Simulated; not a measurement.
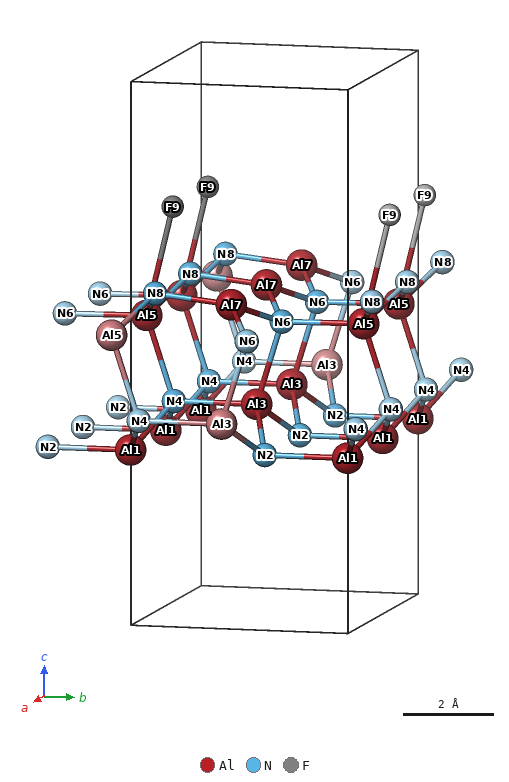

*The structure as given in the input (ball-and-stick view of the 2 × 1 repeat of the cell, with the vacuum cut short, seen slightly off an axis; neighbours outside the cell are drawn fainter; atoms are numbered from 1 in the order of the input). An atom can appear more than once, as a periodic image.*

**Al$_{4}$N$_{4}$F: geometry relaxation (part 1 of 2)**

Al$_{4}$N$_{4}$F (slab, 9 atoms in the cell), computed with DFT PBE, scalar-relativistic, plane waves, PAW, PAW set soft_1, spin-polarised.

The structure derives from an entry of the Crystallography Open Database. The input holds or restrains some coordinates. Forces given for the steps count only the free coordinates. Figures and captions count atoms from 1; the log counts them from 0 in places.

## Log
```
Engine: dft, aarch64-unknown-linux-gnu
Pseudopotentials: kind: paw
Pseudopotential: Al, paw, valence charge 3, recommended cutoff 420 eV (normal), [file]
Pseudopotential: N, paw, valence charge 5, recommended cutoff 420 eV (normal), [file]
Pseudopotential: F, paw, valence charge 7, recommended cutoff 420 eV (normal), [file]
Functional definition: PBE
  parameter kappa = 0.804
  parameter beta = 0.06672455060314922
  exchange = pbe_x(kappa = kappa, mu = beta*pi^2/3)
  correlation = pbe_c(beta = beta)
Crystal: 9 atoms, lattice volume = 299.331 Å³
Basis set: ecut = 420 eV, 5877 PW (Γ), exchange–correlation on 48×72×256 points (8 copies of the dense FFT grid, shifted against one another)
Bands: 29, of which v1, the nominal top of the filled ones, is band 20 counted from 1 (19 counted from 0)
Symmetry: 2 space group operations
k-points: 20 of 54 (time reversal used)
Non-local potential: Al, projectors of the file, l = 0: 2, l = 1: 2, l = 2: 1
Non-local potential: N, projectors of the file, l = 0: 2, l = 1: 2, l = 2: 1
Non-local potential: F, projectors of the file, l = 0: 2, l = 1: 2, l = 2: 1
PAW form: soft (Blöchl's): semilocal exchange-correlation on the pseudo side does not see the compensation charge
PAW one-centre angular grid: Al, 110 points (default); XC on 64 Gauss nodes
PAW one-centre angular grid: N, 110 points (default); XC on 64 Gauss nodes
PAW one-centre angular grid: F, 110 points (default); XC on 64 Gauss nodes
Initial density: superposition of atomic densities (neutral atoms: chi_scale 0, normalization atom)
Starting moments: Σ|m| = 1 μB on 1 of 9 sites
Initial wavefunctions: pseudopotential atomic-orbital guess
Functional: x = pbe(κ = 0.804, μ = 0.2195149727645171), c = pbe(β = 0.06672455060314922)
SCF iter   1: F=—  HF=-4509.561305 eV  |F-HF|=—  |Δ(HF+E_count)|=         —  Δρ=5.06e-2 (↑5.04e-2 ↓5.06e-2)  dr2=3.98e1  dr2_m=2.89e-1  M=1.000 μB ∫|m|=1.031 μB  β_m=0.30  ethr=3.10e-3  p=0.000 e·Å  D=3.44e-6 V/Å  ΔV_dip=-0.00 eV  dr2_dipole=1.27e-1  V_vac-E_F(+/−)=10.45/10.45 eV  ⟨swp⟩=9.1  Hψ=7467  notcnv=0  defer=10
efield: sawtooth ramp at fractional position 0.8289 (placed from the atoms, in the widest stretch of the axis that holds none; the zero of the levels goes with the place), width 0.0400; the density the first Hamiltonian is built on has a dipole p = 0.000 e·Å; the dipole correction subtracts the counter field D = 3.44e-6 V/Å, which shifts the + side's vacuum level by -0.00 eV against the − side's; the planar-averaged density in the ramp window peaks in size at 2.0e-6 e/Å³
preconditioner: auto → LDOS  [metal: Δε(μ)=0.026 eV  Ē_g=13.311 eV  σ=0.050 eV  W_gap=0.28  n_scr=28 (ndim 8)  ℏωp=13.2 eV  f_vac=0.564  D(μ)=1.94/eV (n_scr^D=6)]
spin=Collinear: LDOS preconditioning applied to the charge; magnetization (m = ρ↑ − ρ↓) channel mixes plain (no charge-response kernel on spin).
SCF iter   2: F=—  HF=-4499.126173 eV  |F-HF|=—  |Δ(HF+E_count)|=    1.04e1  Δρ=2.00e-2 (↑2.00e-2 ↓1.88e-2)  dr2=4.75e0  dr2_m=1.61e-1  M=1.000 μB ∫|m|=1.038 μB  β_m=0.30  ethr=3.10e-3  p=-0.341 e·Å  D=-2.06e-1 V/Å  ΔV_dip=3.93 eV  dr2_dipole=9.30e-3  V_vac-E_F(+/−)=9.57/5.63 eV  ⟨swp⟩=4.4  Hψ=3501  notcnv=0  defer=114  κ⁻¹=1.0e0(r=1)
SCF iter   3: F=—  HF=-4498.193353 eV  |F-HF|=—  |Δ(HF+E_count)|=   9.33e-1  Δρ=1.34e-2 (↑1.34e-2 ↓1.10e-2)  dr2=1.10e0  dr2_m=1.07e-1  M=1.000 μB ∫|m|=1.043 μB  β_m=0.30  ethr=3.10e-3  p=-0.393 e·Å  D=-2.38e-1 V/Å  ΔV_dip=4.53 eV  dr2_dipole=3.32e-2  V_vac-E_F(+/−)=8.97/4.44 eV  ⟨swp⟩=3.8  Hψ=2315  notcnv=0  defer=117  κ⁻¹=2.5e-2(r=2)
SCF iter   4: F=—  HF=-4498.028537 eV  |F-HF|=—  |Δ(HF+E_count)|=   1.65e-1  Δρ=8.12e-3 (↑8.12e-3 ↓5.54e-3)  dr2=1.64e-1  dr2_m=9.13e-2  M=1.000 μB ∫|m|=1.045 μB  β_m=0.30  ethr=2.82e-3  p=-0.344 e·Å  D=-2.08e-1 V/Å  ΔV_dip=3.96 eV  dr2_dipole=9.32e-5  V_vac-E_F(+/−)=8.47/4.51 eV  ⟨swp⟩=3.0  Hψ=2140  notcnv=0  defer=116  κ⁻¹=3.6e-3(r=3)
SCF iter   5: F=—  HF=-4498.042685 eV  |F-HF|=—  |Δ(HF+E_count)|=   1.41e-2  Δρ=5.93e-3 (↑5.93e-3 ↓5.35e-3)  dr2=2.44e-2  dr2_m=7.39e-2  M=1.000 μB ∫|m|=1.046 μB  β_m=0.30  ethr=4.21e-4  p=-0.363 e·Å  D=-2.19e-1 V/Å  ΔV_dip=4.18 eV  dr2_dipole=2.61e-4  V_vac-E_F(+/−)=8.38/4.20 eV  ⟨swp⟩=3.5  Hψ=1776  notcnv=0  defer=120  κ⁻¹=2.2e-3(r=4)
SCF iter   6: F=—  HF=-4498.070894 eV  |F-HF|=—  |Δ(HF+E_count)|=   2.82e-2  Δρ=5.15e-3 (↑4.19e-3 ↓5.15e-3)  dr2=7.78e-3  dr2_m=5.69e-2  M=1.000 μB ∫|m|=1.048 μB  β_m=0.30  ethr=6.25e-5  p=-0.357 e·Å  D=-2.16e-1 V/Å  ΔV_dip=4.12 eV  dr2_dipole=2.28e-4  V_vac-E_F(+/−)=8.34/4.23 eV  ⟨swp⟩=2.2  Hψ=1981  notcnv=0  defer=119  κ⁻¹=1.4e-4(r=5)
SCF iter   7: F=—  HF=-4498.088044 eV  |F-HF|=—  |Δ(HF+E_count)|=   1.72e-2  Δρ=4.89e-3 (↑3.09e-3 ↓4.89e-3)  dr2=1.88e-2  dr2_m=4.08e-2  M=1.000 μB ∫|m|=1.049 μB  β_m=0.30  ethr=1.99e-5  p=-0.356 e·Å  D=-2.15e-1 V/Å  ΔV_dip=4.10 eV  dr2_dipole=1.63e-3  V_vac-E_F(+/−)=8.35/4.25 eV  ⟨swp⟩=2.4  Hψ=1608  notcnv=0  defer=119  κ⁻¹=5.1e-5(r=6)
SCF iter   8: F=—  HF=-4498.101717 eV  |F-HF|=—  |Δ(HF+E_count)|=   1.37e-2  Δρ=5.55e-3 (↑2.02e-3 ↓5.55e-3)  dr2=5.99e-2  dr2_m=3.48e-2  M=1.000 μB ∫|m|=1.051 μB  β_m=0.30  ethr=1.99e-5  p=-0.355 e·Å  D=-2.15e-1 V/Å  ΔV_dip=4.09 eV  dr2_dipole=4.88e-3  V_vac-E_F(+/−)=8.35/4.25 eV  ⟨swp⟩=1.9  Hψ=1494  notcnv=0  defer=119  κ⁻¹=5.2e-6(r=7)
SCF iter   9: F=—  HF=-4498.107116 eV  |F-HF|=—  |Δ(HF+E_count)|=   5.40e-3  Δρ=3.70e-3 (↑1.43e-3 ↓3.70e-3)  dr2=2.89e-2  dr2_m=1.65e-2  M=1.000 μB ∫|m|=1.053 μB  β_m=1.00  ethr=1.99e-5  p=-0.355 e·Å  D=-2.15e-1 V/Å  ΔV_dip=4.09 eV  dr2_dipole=3.51e-3  V_vac-E_F(+/−)=8.33/4.24 eV  ⟨swp⟩=3.5  Hψ=1961  notcnv=0  defer=119  κ⁻¹=2.4e-7(r=8)
SCF iter  10: F=—  HF=-4498.110259 eV  |F-HF|=—  |Δ(HF+E_count)|=   3.14e-3  Δρ=1.90e-3 (↑9.48e-4 ↓1.90e-3)  dr2=3.07e-2  dr2_m=9.32e-4  M=1.000 μB ∫|m|=1.059 μB  β_m=0.30  ethr=1.99e-5  p=-0.362 e·Å  D=-2.19e-1 V/Å  ΔV_dip=4.17 eV  dr2_dipole=3.17e-3  V_vac-E_F(+/−)=8.35/4.18 eV  ⟨swp⟩=2.2  Hψ=2306  notcnv=0  defer=116  κ⁻¹=1.2e-6(r=8)
SCF iter  11: F=—  HF=-4498.113222 eV  |F-HF|=—  |Δ(HF+E_count)|=   2.96e-3  Δρ=2.35e-3 (↑1.13e-3 ↓2.35e-3)  dr2=4.73e-2  dr2_m=1.24e-3  M=1.000 μB ∫|m|=1.059 μB  β_m=1.20  ethr=1.99e-5  p=-0.359 e·Å  D=-2.17e-1 V/Å  ΔV_dip=4.14 eV  dr2_dipole=5.44e-3  V_vac-E_F(+/−)=8.35/4.21 eV  ⟨swp⟩=1.0  Hψ=1116  notcnv=0  defer=116
Mixer restart at iter 11: flushing history
spin-set hold released at iteration 11 (site moments contracting): the magnetisation degrees of freedom join the quasi-Newton model from the next iteration; the mixer history was flushed
SCF iter  12: F=—  HF=-4498.109723 eV  |F-HF|=—  |Δ(HF+E_count)|=   3.50e-3  Δρ=1.47e-3 (↑1.47e-3 ↓1.33e-3)  dr2=3.32e-2  dr2_m=2.47e-5  M=1.000 μB ∫|m|=1.061 μB  β_m=0.46  ethr=1.99e-5  p=-0.362 e·Å  D=-2.19e-1 V/Å  ΔV_dip=4.18 eV  dr2_dipole=4.20e-3  V_vac-E_F(+/−)=8.37/4.19 eV  ⟨swp⟩=1.9  Hψ=1254  notcnv=0  defer=116
density mixer auto → msr1: a metal under ldos (density of states about μ 0.55 of a free-electron gas's, 28 screened modes)
SCF iter  13: F=—  HF=-4498.103687 eV  |F-HF|=—  |Δ(HF+E_count)|=   6.04e-3  Δρ=1.43e-3 (↑1.43e-3 ↓1.09e-3)  dr2=1.58e-3  dr2_m=4.17e-3  M=1.000 μB ∫|m|=1.065 μB  β_m=0.45  ethr=1.99e-5  p=-0.374 e·Å  D=-2.26e-1 V/Å  ΔV_dip=4.30 eV  dr2_dipole=1.98e-4  V_vac-E_F(+/−)=8.40/4.10 eV  ⟨swp⟩=2.0  Hψ=1676  notcnv=0  defer=116
SCF iter  14: F=—  HF=-4498.108248 eV  |F-HF|=—  |Δ(HF+E_count)|=   4.56e-3  Δρ=7.71e-4 (↑6.85e-4 ↓7.71e-4)  dr2=6.12e-4  dr2_m=1.32e-3  M=1.000 μB ∫|m|=1.063 μB  β_m=0.54  ethr=4.06e-6  p=-0.372 e·Å  D=-2.25e-1 V/Å  ΔV_dip=4.28 eV  dr2_dipole=4.08e-5  V_vac-E_F(+/−)=8.38/4.10 eV  ⟨swp⟩=2.0  Hψ=2376  notcnv=0  defer=119
SCF iter  15: F=—  HF=-4498.109608 eV  |F-HF|=—  |Δ(HF+E_count)|=   1.36e-3  Δρ=1.81e-4 (↑1.13e-4 ↓1.81e-4)  dr2=4.09e-5  dr2_m=4.69e-5  M=1.000 μB ∫|m|=1.060 μB  β_m=0.65  ethr=1.57e-6  p=-0.371 e·Å  D=-2.24e-1 V/Å  ΔV_dip=4.27 eV  dr2_dipole=1.24e-6  V_vac-E_F(+/−)=8.37/4.10 eV  ⟨swp⟩=2.6  Hψ=2131  notcnv=0  defer=119
SCF iter  16: F=—  HF=-4498.109710 eV  |F-HF|=—  |Δ(HF+E_count)|=   1.02e-4  Δρ=6.18e-5 (↑5.29e-5 ↓6.18e-5)  dr2=1.07e-5  dr2_m=6.73e-6  M=1.000 μB ∫|m|=1.060 μB  β_m=0.73  ethr=4.01e-8  p=-0.371 e·Å  D=-2.24e-1 V/Å  ΔV_dip=4.27 eV  dr2_dipole=2.79e-7  V_vac-E_F(+/−)=8.37/4.10 eV  ⟨swp⟩=22.5  Hψ=9170  notcnv=0
SCF iter  17: F=—  HF=-4498.109723 eV  |F-HF|=—  |Δ(HF+E_count)|=   1.35e-5  Δρ=3.70e-5 (↑2.80e-5 ↓3.70e-5)  dr2=1.44e-5  dr2_m=9.83e-7  M=1.000 μB ∫|m|=1.060 μB  β_m=0.62  ethr=2.75e-8  p=-0.370 e·Å  D=-2.24e-1 V/Å  ΔV_dip=4.26 eV  dr2_dipole=6.04e-7  V_vac-E_F(+/−)=8.37/4.10 eV  ⟨swp⟩=10.7  Hψ=5728  notcnv=0
SCF iter  18: F=-4498.109721 eV  HF=-4498.109720 eV  |F-HF|=1.23e-6  |Δ(HF+E_count)|=   3.18e-6  Δρ=1.05e-5 (↑5.45e-6 ↓1.05e-5)  dr2=2.09e-7  dr2_m=1.31e-7  M=1.000 μB ∫|m|=1.061 μB  ethr=2.75e-8  p=-0.370 e·Å  D=-2.24e-1 V/Å  ΔV_dip=4.27 eV  dr2_dipole=1.22e-10  V_vac-E_F(+/−)=8.37/4.10 eV  ⟨swp⟩=8.2  Hψ=5115  notcnv=0
SCF 1 converged in 18 iterations: F = -4498.109721 eV  dr2 = 2.09e-7
  greatest PAW one-centre occupation: 0.937 electrons in one spin orbital (limit 2), on the F atom at site 8 (counted from 0), in its partial waves of l = 0
relax step   1: F+E_penalty+E_count = -4498.10972132 eV  Δ(F+E_penalty+E_count) = +0.000e0 eV  max|allowed force component| = 9.173e-2 eV/Å  Δτ_max = 0.0000 Å  (18 SCF iters, dr2 threshold 1.56e-5 eV, accepted)
Initial density: handed on by an earlier stage of this run
Starting moments: Σ|m| = 1 μB on 1 of 9 sites; this step starts from the density that it was given
Initial wavefunctions: those handed on with the density
iter 1 solved again at ethr=1.90e-6 eV; its pass at ethr=3.10e-3 eV (dr2=7.40e-4 eV) is discarded
SCF iter   1: F=—  HF=-4498.110150 eV  |F-HF|=—  |Δ(HF+E_count)|=         —  Δρ=9.79e-4 (↑4.07e-4 ↓9.79e-4)  dr2=6.57e-4  dr2_m=1.21e-3  M=1.000 μB ∫|m|=1.059 μB  β_m=1.20  ethr=1.90e-6  p=-0.370 e·Å  D=-2.24e-1 V/Å  ΔV_dip=4.27 eV  dr2_dipole=3.58e-5  V_vac-E_F(+/−)=8.37/4.10 eV  ⟨swp⟩=2.0  Hψ=3764  notcnv=0  defer=125
efield: sawtooth ramp at fractional position 0.8289 (handed on by an earlier solve), width 0.0400; the density the first Hamiltonian is built on has a dipole p = -0.370 e·Å; the dipole correction subtracts the counter field D = -2.24e-1 V/Å, which shifts the + side's vacuum level by +4.27 eV against the − side's; the planar-averaged density in the ramp window peaks in size at 3.0e-6 e/Å³
preconditioner: auto → Resta (q_TF=auto, 1.943 Å⁻¹)  ε∞=2.4  [insulator: Δε(μ)=0.145 eV  Ē_g=11.339 eV  σ=0.050 eV  W_gap=0.58  n_scr=28 (ndim 8)  ℏωp=13.4 eV  f_vac=0.590  D(μ)=0.73/eV (n_scr^D=4)  ε∞_Penn≈2.4  vacuum switching on, ρ_ref=9.3e-3 e/Å³]
spin=Collinear: Resta preconditioning applied to the charge; magnetization (m = ρ↑ − ρ↓) channel mixes plain (no charge-response kernel on spin).
SCF iter   2: F=—  HF=-4498.110866 eV  |F-HF|=—  |Δ(HF+E_count)|=   7.16e-4  Δρ=2.85e-4 (↑2.85e-4 ↓1.95e-4)  dr2=2.89e-4  dr2_m=1.25e-5  M=1.000 μB ∫|m|=1.060 μB  β_m=1.20  ethr=1.69e-6  p=-0.369 e·Å  D=-2.23e-1 V/Å  ΔV_dip=4.25 eV  dr2_dipole=7.56e-6  V_vac-E_F(+/−)=8.35/4.10 eV  ⟨swp⟩=2.0  Hψ=1799  notcnv=0  defer=125  κ⁻¹=1.0e0(r=1)
density mixer auto → broyden: gapped, with many states about μ (density of states about μ 0.55 of a free-electron gas's, 28 screened modes)
SCF iter   3: F=—  HF=-4498.110839 eV  |F-HF|=—  |Δ(HF+E_count)|=   2.74e-5  Δρ=1.62e-4 (↑1.50e-4 ↓1.62e-4)  dr2=1.23e-4  dr2_m=2.85e-7  M=1.000 μB ∫|m|=1.060 μB  β_m=1.20  ethr=7.41e-7  p=-0.368 e·Å  D=-2.22e-1 V/Å  ΔV_dip=4.24 eV  dr2_dipole=3.87e-6  V_vac-E_F(+/−)=8.34/4.10 eV  ⟨swp⟩=2.0  Hψ=1155  notcnv=0  defer=125  κ⁻¹=3.5e-2(r=2)
SCF iter   4: F=—  HF=-4498.110830 eV  |F-HF|=—  |Δ(HF+E_count)|=   8.99e-6  Δρ=6.74e-5 (↑4.80e-5 ↓6.74e-5)  dr2=1.96e-5  dr2_m=2.39e-6  M=1.000 μB ∫|m|=1.060 μB  β_m=1.20  ethr=3.16e-7  p=-0.366 e·Å  D=-2.21e-1 V/Å  ΔV_dip=4.22 eV  dr2_dipole=1.05e-6  V_vac-E_F(+/−)=8.33/4.11 eV  ⟨swp⟩=2.0  Hψ=1579  notcnv=0  defer=125  κ⁻¹=1.4e-2(r=3)
SCF iter   5: F=—  HF=-4498.110803 eV  |F-HF|=—  |Δ(HF+E_count)|=   2.72e-5  Δρ=3.17e-5 (↑3.17e-5 ↓3.13e-5)  dr2=4.93e-6  dr2_m=4.20e-8  M=1.000 μB ∫|m|=1.060 μB  β_m=1.20  ethr=5.01e-8  p=-0.366 e·Å  D=-2.21e-1 V/Å  ΔV_dip=4.22 eV  dr2_dipole=3.36e-8  V_vac-E_F(+/−)=8.32/4.10 eV  ⟨swp⟩=2.1  Hψ=1413  notcnv=0  defer=125  κ⁻¹=1.6e-3(r=4)
SCF iter   6: F=—  HF=-4498.110805 eV  |F-HF|=—  |Δ(HF+E_count)|=   1.85e-6  Δρ=1.58e-5 (↑1.57e-5 ↓1.58e-5)  dr2=1.15e-6  dr2_m=3.69e-8  M=1.000 μB ∫|m|=1.060 μB  β_m=1.20  ethr=1.26e-8  p=-0.366 e·Å  D=-2.21e-1 V/Å  ΔV_dip=4.22 eV  dr2_dipole=5.26e-8  V_vac-E_F(+/−)=8.32/4.10 eV  ⟨swp⟩=2.1  Hψ=1487  notcnv=0  defer=125  κ⁻¹=4.9e-4(r=5)
SCF iter   7: F=—  HF=-4498.110805 eV  |F-HF|=—  |Δ(HF+E_count)|=   4.55e-7  Δρ=5.05e-6 (↑5.05e-6 ↓4.93e-6)  dr2=1.88e-7  dr2_m=5.80e-9  M=1.000 μB ∫|m|=1.060 μB  β_m=1.20  ethr=2.96e-9  p=-0.366 e·Å  D=-2.21e-1 V/Å  ΔV_dip=4.22 eV  dr2_dipole=3.04e-11  V_vac-E_F(+/−)=8.32/4.10 eV  ⟨swp⟩=2.1  Hψ=1571  notcnv=0  defer=125  κ⁻¹=1.2e-4(r=6)
iter 8 did not close the SCF: its close was put off until two iterations running show no level that it waits for move by more than its bar (scf_convergence_deferred on its scf_iter line)
SCF iter   8: F=-4498.110805 eV  HF=-4498.110805 eV  |F-HF|=1.54e-8  |Δ(HF+E_count)|=   7.61e-8  Δρ=2.42e-6 (↑2.00e-6 ↓2.42e-6)  dr2=2.92e-8  dr2_m=4.83e-10  M=1.000 μB ∫|m|=1.060 μB  β_m=1.20  ethr=2.56e-10  p=-0.366 e·Å  D=-2.21e-1 V/Å  ΔV_dip=4.22 eV  dr2_dipole=1.42e-9  V_vac-E_F(+/−)=8.32/4.10 eV  ⟨swp⟩=11.6  Hψ=5640  notcnv=0  κ⁻¹=1.3e-5(r=7)
iter 9 did not close the SCF: its close was put off until two iterations running show no level that it waits for move by more than its bar (scf_convergence_deferred on its scf_iter line)
SCF iter   9: F=-4498.110805 eV  HF=-4498.110805 eV  |F-HF|=6.55e-9  |Δ(HF+E_count)|=   1.59e-8  Δρ=1.44e-6 (↑1.44e-6 ↓1.11e-6)  dr2=6.00e-9  dr2_m=2.30e-10  M=1.000 μB ∫|m|=1.060 μB  β_m=1.20  ethr=7.49e-11  p=-0.366 e·Å  D=-2.21e-1 V/Å  ΔV_dip=4.22 eV  dr2_dipole=4.92e-11  V_vac-E_F(+/−)=8.32/4.10 eV  ⟨swp⟩=3.2  Hψ=3762  notcnv=0  κ⁻¹=3.5e-6(r=8)
SCF iter  10: F=-4498.110805 eV  HF=-4498.110805 eV  |F-HF|=1.05e-9  |Δ(HF+E_count)|=   6.36e-9  Δρ=5.72e-7 (↑5.44e-7 ↓5.72e-7)  dr2=1.14e-9  dr2_m=3.48e-11  M=1.000 μB ∫|m|=1.060 μB  ethr=1.54e-11  p=-0.366 e·Å  D=-2.21e-1 V/Å  ΔV_dip=4.22 eV  dr2_dipole=3.16e-13  V_vac-E_F(+/−)=8.32/4.10 eV  ⟨swp⟩=2.6  Hψ=3635  notcnv=0
SCF 2 converged in 10 iterations: F = -4498.110805 eV  dr2 = 1.14e-9
relax step   2: F+E_penalty+E_count = -4498.11080525 eV  Δ(F+E_penalty+E_count) = -1.084e-3 eV  max|allowed force component| = 3.503e-4 eV/Å  Δτ_max = 0.0232 Å  (10 SCF iters, accepted)
```

Timing: the PBE relaxation behind this (9 atoms in its input) needed 52 s (wall time) on 2 threads of Arm Neoverse V2, with a peak memory of 0.64 GiB. The command was `dft run input.yaml --threads 2 --pin off --max-ram 6144MiB --backend cpu --events-out ev --progress --plain --runs-dir out`. The host was shared with other jobs. The program was a development build.
